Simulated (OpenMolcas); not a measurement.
Run report: Ce³⁺, multiconfigurational calculation

System: Ce³⁺, among 8 point charges of −1 e at 2.7 Å, square antiprism (D4d), axial distortion 0.98, whose field is part of the energies.
Method: state-averaged CASSCF, active space 1 electron in the shell 4f, basis ANO-RCC-VTZP, DKH2 scalar Hamiltonian, spin-orbit coupling by RASSI with atomic mean-field integrals (OpenMolcas).

## The program's output (extracts)
```
--- SEWARD ---
Basis set label: CE.ANO-RCC...8S7P5D3F2G1H.

      Electronic valence basis set:
      ------------------
      Associated Effective Charge  58.000000 au
      Associated Actual Charge     58.000000 au
      Nuclear Model: Point charge

      Shell  nPrim  nBasis  Cartesian Spherical Contaminant
         s      25       8        X
         p      22       7        X
         d      15       5                 X
         f      11       3                 X
         g       4       2                 X
         h       2       1                 X
                  Relativistic Douglas-Kroll-Hess integrals:
                    - DKH order of Hamiltonian: 2
                    - DKH order of Properties : 0
                  Atomic mean-field integrals
--- RASSCF ---
Wave function specifications:
      -----------------------------

      Number of closed shell electrons          54
      Number of electrons in active shells       1
      Max number of holes in RAS1 space          0
      Max nr of electrons in RAS3 space          0
      Number of inactive orbitals               27
      Number of active orbitals                  7
      Number of secondary orbitals              70
      Spin quantum number                      0.5
      State symmetry                             1
Orbital specifications:
      -----------------------

      Symmetry species                           1
                                                 a
      Frozen orbitals                            0
      Inactive orbitals                         27
      Active orbitals                            7
      RAS1 orbitals                              0
      RAS2 orbitals                              7
      RAS3 orbitals                              0
      Secondary orbitals                        70
      Deleted orbitals                           0
      Number of basis functions                104
      Number of CSFs                             7
      Number of root(s) required                 7
      Iter CI   SX   CI       RASSCF       Energy    max ROT     max BLB   max BLB  Level Ln srch  Step   QN
          iter iter root      energy       change     param      element    value   shift minimum  type update
 Nr of preliminary CI iterations:   1
      Total energies have been shifted. Add                -8000.00 au
        1   1   12    0  -856.73169732    0.00E+00  -6.49E-02   25  38 1  9.47E-02*  0.56   0.00    SX    NO
        2   1   11    0  -856.75180837   -2.01E-02*  5.88E-03   21  54 1  2.51E-02*  0.64   0.00    SX    NO
        3   1   10    0  -856.75337381   -1.57E-03*  2.88E-03   25  38 1  1.17E-02*  0.64   0.00    SX    NO
        4   1    8    0  -856.75356917   -1.95E-04*  1.08E-03   25  38 1  4.39E-03*  0.64   0.00    SX    NO
        5   1    8    0  -856.75359887   -2.97E-05*  6.82E-04   25  38 1  1.92E-03*  0.64   1.63    LS   YES
        6   1    7    0  -856.75360411   -5.24E-06*  1.56E-04   20  53 1 -7.52E-04*  0.64   1.00    QN   YES
        7   1    6    0  -856.75360487   -7.60E-07*  7.73E-05   27  31 1 -1.94E-04*  0.64   0.92    QN   YES
        8   1    6    0  -856.75360492   -4.98E-08* -8.62E-05   27  31 1 -1.17E-04*  0.64   1.63    QN   YES
        9   1    5    0  -856.75360494   -1.44E-08*  1.61E-05   27  31 1 -2.59E-05   0.64   1.12    QN   YES
       10   1    5    0  -856.75360494   -9.35E-10   5.41E-06   27  31 1 -5.95E-06   0.64   1.42    QN   YES
      Convergence after 10 iterations
       11   1    5    0  -856.75360494   -1.69E-10   5.41E-06   27  65 1 -1.17E-06   0.64   1.42    QN   YES
      Natural orbitals and occupation numbers for root  1
      sym 1:  -0.000000  -0.000000   0.000000   1.000000   0.000000   0.000000  -0.000000
      Natural orbitals and occupation numbers for root  2
      sym 1:  -0.000000  -0.000000   1.000000  -0.000000   0.000000   0.000000  -0.000000
      Natural orbitals and occupation numbers for root  3
      sym 1:  -0.000000  -0.000000  -0.000000  -0.000000   1.000000   0.000000  -0.000000
::    RASSCF root number  1 Total energy:  -8856.75453263
::    RASSCF root number  2 Total energy:  -8856.75413596
::    RASSCF root number  3 Total energy:  -8856.75413596
::    RASSCF root number  4 Total energy:  -8856.75332295
::    RASSCF root number  5 Total energy:  -8856.75332295
::    RASSCF root number  6 Total energy:  -8856.75289206
::    RASSCF root number  7 Total energy:  -8856.75289206
--- RASSI ---
SPIN-FREE ENERGIES:
  (Shifted by EMIN (a.u.) =      -8856.7545326256)

 SF State       Relative EMIN(au)   Rel lowest level(eV)    D:o, cm**(-1)      L_eff

     1             0.0000000000        0.0000000000              0.0000         3.0
     2             0.0003966667        0.0107938508             87.0583         3.0
     3             0.0003966667        0.0107938508             87.0583         3.0
     4             0.0012096780        0.0329170147            265.4936         3.0
     5             0.0012096780        0.0329170147            265.4936         3.0
     6             0.0016405636        0.0446420105            360.0621         3.0
     7             0.0016405636        0.0446420105            360.0621         3.0
     Dipole printing threshold changed to   1.00000000E+00

++ Dipole transition strengths (spin-free states):
   -----------------------------------------------
     for osc. strength at least  1.00000000E+00

  ( Max oscillator strength is only    2.8851529224702003E-009 )
--
Eigenvalues of complex Hamiltonian:
   -----------------------------------
  (Shifted by EMIN (a.u.) =      -8856.7545326256)

 SO State       Relative EMIN(au)   Rel lowest level(eV)    D:o, cm**(-1)     J-value

     1            -0.0060582885        0.0000000000              0.0000         2.5
     2            -0.0060582885        0.0000000000              0.0000         2.5
     3            -0.0050400543        0.0277075645            223.4766         2.1
     4            -0.0050400543        0.0277075645            223.4766         2.1
     5            -0.0050226198        0.0281819805            227.3030         1.2
     6            -0.0050226198        0.0281819805            227.3030         1.2
     7             0.0048838708        0.2977513226           2401.5264         3.5
     8             0.0048838708        0.2977513226           2401.5264         3.5
     9             0.0054985520        0.3144776503           2536.4333         3.2
    10             0.0054985520        0.3144776503           2536.4333         3.2
    11             0.0059276041        0.3261527513           2630.5993         1.4
    12             0.0059276041        0.3261527513           2630.5993         1.4
    13             0.0063047523        0.3364154785           2713.3738         2.6
    14             0.0063047523        0.3364154785           2713.3738         2.6
Weights of the five most important spin-orbit-free states for each spin-orbit state.

 SO State  Total energy (au)           Spin-free states, spin, and weights
 -------------------------------------------------------------------------------------------------------
    1        -0.006058       1 0.5  0.4463    3 0.5  0.2768    2 0.5  0.2768    5 0.5  0.0000    4 0.5  0.0000
    2        -0.006058       1 0.5  0.4463    3 0.5  0.2768    2 0.5  0.2768    5 0.5  0.0000    4 0.5  0.0000
    3        -0.005040       6 0.5  0.3325    7 0.5  0.3325    2 0.5  0.1675    3 0.5  0.1675    4 0.5  0.0000
    4        -0.005040       6 0.5  0.3325    7 0.5  0.3325    2 0.5  0.1675    3 0.5  0.1675    4 0.5  0.0000
    5        -0.005023       5 0.5  0.4332    4 0.5  0.4332    7 0.5  0.0668    6 0.5  0.0668    3 0.5  0.0000
    6        -0.005023       5 0.5  0.4332    4 0.5  0.4332    7 0.5  0.0668    6 0.5  0.0668    3 0.5  0.0000
    7         0.004884       1 0.5  0.5537    3 0.5  0.2232    2 0.5  0.2232    5 0.5  0.0000    4 0.5  0.0000
    8         0.004884       1 0.5  0.5537    3 0.5  0.2232    2 0.5  0.2232    5 0.5  0.0000    4 0.5  0.0000
    9         0.005499       2 0.5  0.3325    3 0.5  0.3325    6 0.5  0.1675    7 0.5  0.1675    4 0.5  0.0000
   10         0.005499       2 0.5  0.3325    3 0.5  0.3325    6 0.5  0.1675    7 0.5  0.1675    4 0.5  0.0000
   11         0.005928       4 0.5  0.5000    5 0.5  0.5000    2 0.5  0.0000    3 0.5  0.0000    1 0.5  0.0000
   12         0.005928       4 0.5  0.5000    5 0.5  0.5000    2 0.5  0.0000    3 0.5  0.0000    1 0.5  0.0000
```

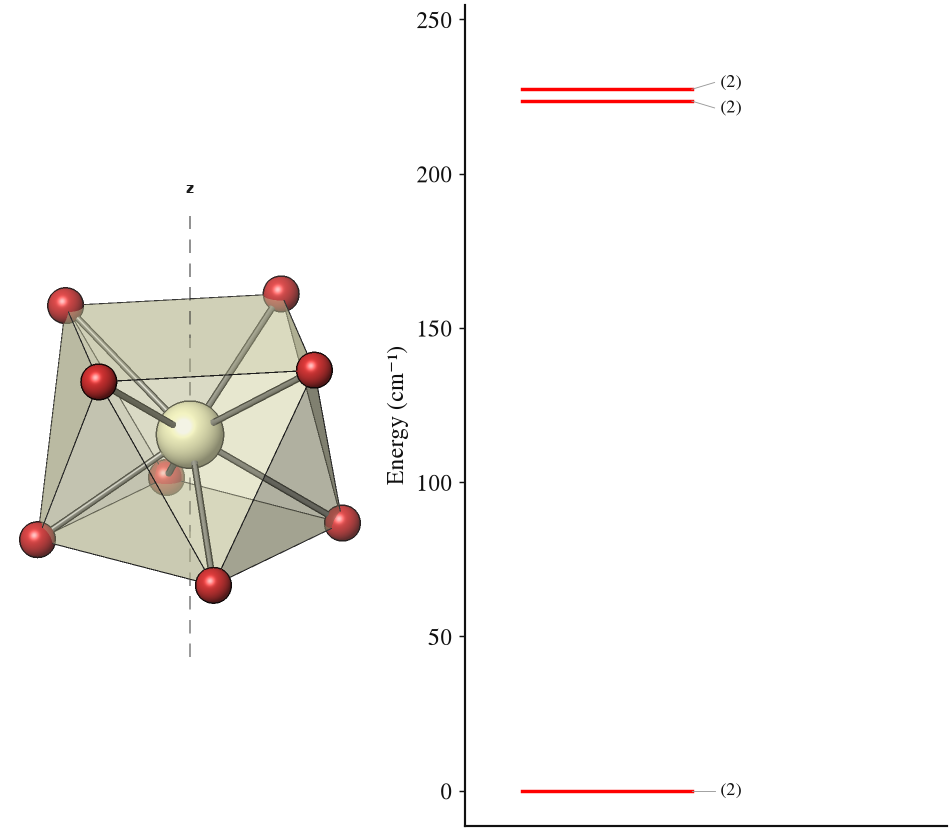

Figure 1. Ce³⁺ (4f) among 8 point charges of −1 e at 2.7 Å, arranged as: square antiprism (D4d), axial distortion 0.98, with its levels. Labels give the representation in O, Td, D4 or D3 as the site allows (double group for half-integer spin) where it could be assigned and, in brackets, the degeneracy; spin-free states, where drawn, share the zero of the spin-orbit levels. The ground level is a Kramers doublet, 100 % from states of spin multiplicity 2, effective J = 2.50, with |mJ| = 1/2 the largest share (100 %). Its principal g values are 0.89, 2.55 and 2.55, easy-plane. The next level lies at 223 cm⁻¹. The lowest J multiplet spreads over 227 cm⁻¹.

## Input file
```
&GATEWAY
Coord
1

Ce 0.0 0.0 0.0
Basis=ANO-RCC-VTZP
Group=NoSym
NoMove
AngMom=0.0 0.0 0.0
AMFI
XField
8 Angstrom 0
2.071755 0.858149 1.503799 -1.000000
-0.858149 2.071755 1.503799 -1.000000
-2.071755 -0.858149 1.503799 -1.000000
0.858149 -2.071755 1.503799 -1.000000
2.071755 -0.858149 -1.503799 -1.000000
0.858149 2.071755 -1.503799 -1.000000
-2.071755 0.858149 -1.503799 -1.000000
-0.858149 -2.071755 -1.503799 -1.000000
&SEWARD
&RASSCF
FileOrb=start.orb
Symmetry=1
Spin=2
nActEl=1 0 0
Inactive=27
Ras2=7
CIRoot=7 7 1
SDav=7
CIMx=300
Iter=120 100
PrWF=0.3
OrbListing=Nothing
MaxOrb=0
>>> COPY $Project.JobIph JOB001
&RASSI
NrOfJobIphs=1 7
1 2 3 4 5 6 7
IphNames
JOB001
EJob
SpinOrbit
DIPRint=1.0
SOCoupling=1000.0
Subsets=2
Property=9
'ANGMOM' 1 'ANGMOM' 2 'ANGMOM' 3 'MLTPL  1' 1 'MLTPL  1' 2 'MLTPL  1' 3
'AMFI' 1 'AMFI' 2 'AMFI' 3
SOProperty=3
'ANGMOM' 1 'ANGMOM' 2 'ANGMOM' 3
```

The file start.orb holds starting orbitals from an earlier step. A driver script formed the levels outside the program, from RASSI's spin-orbit matrix and the active-space energies, averaged over the components of each term or state.

## Results in brief

- outcome: converged
- energy of the lowest spin-free term: −8856.75453 hartree
- energy of the lowest spin-orbit level: −8856.76059 hartree
- largest spread among components of a term: 0.0 cm⁻¹
- hardware: 1 CPU thread, shared host
- wall time: 13 s

## Notes

Limits: point charges have no covalency.
